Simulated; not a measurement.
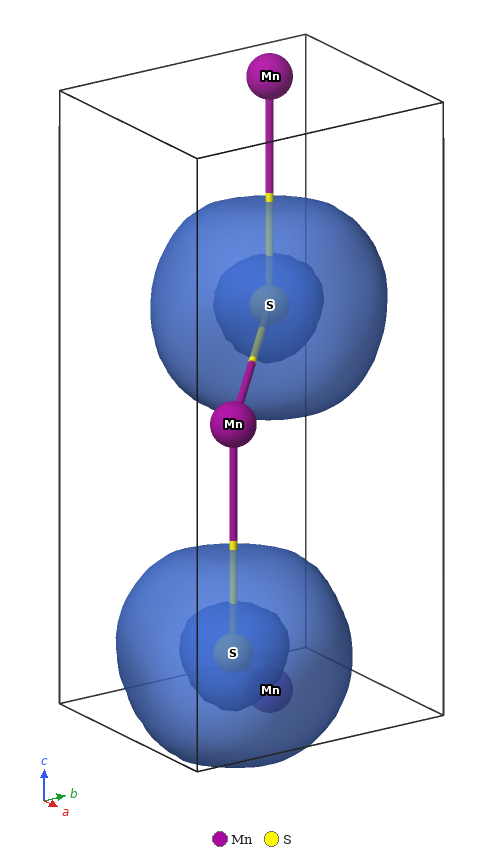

The picture shows: MnS. Isosurface of the ELF at 0.7 (blue), seen slightly off an axis. Core shells and regions of very low density are left out. Sticks mark near contacts.

Space group P6₃mc; a structure from a database of computed crystals, not necessarily the ambient phase; computed pressure about 6 GPa in this cell; the SCF solution may not be the lowest one; the program warned that another magnetic order may lie lower; spin-polarised.

These are results of an electronic-structure code, Kohn-Sham DFT of a periodic cell, RPBE, built-in PAW, not measurements.

Core electrons are frozen (PAW), and the valence fields are smoothed inside the atomic spheres.

Where are the electrons localised?

The ELF exceeds this value in two regions wrapped around S (the valence shell of each), counted in one cell of 4 atoms. Regions shared between cells count once.

Values along the shortest contacts:
Mn–S (2.36 Å): the ELF peaks at about 0.90 in the valence shell of S, 0.9 Å from its nucleus, and is about 0.50 at the midpoint. Mn–S (2.42 Å): the ELF peaks at about 0.90 in the valence shell of S, 0.8 Å from its nucleus, and is about 0.50 at the midpoint.

Which magnetic arrangement did the calculation end in?

Parallel moments (a ferromagnetic arrangement) in this solution; site moments Mn: +4.1 μB (×2) in one cell of 4 atoms, with smaller moments on other sites: S (up to +0.12 μB).

Time and hardware: the RPBE band structure behind this (4 atoms in its input) took 21 s on 2 threads of Intel Xeon Platinum 8488C (Sapphire Rapids), with a peak memory of 0.61 GiB. Command: `dft run input.yaml --threads 2 --pin off --max-ram 5632MiB --backend cpu --events-out ev --progress --plain --runs-dir out`. The host was shared with other jobs. The program was a development build.
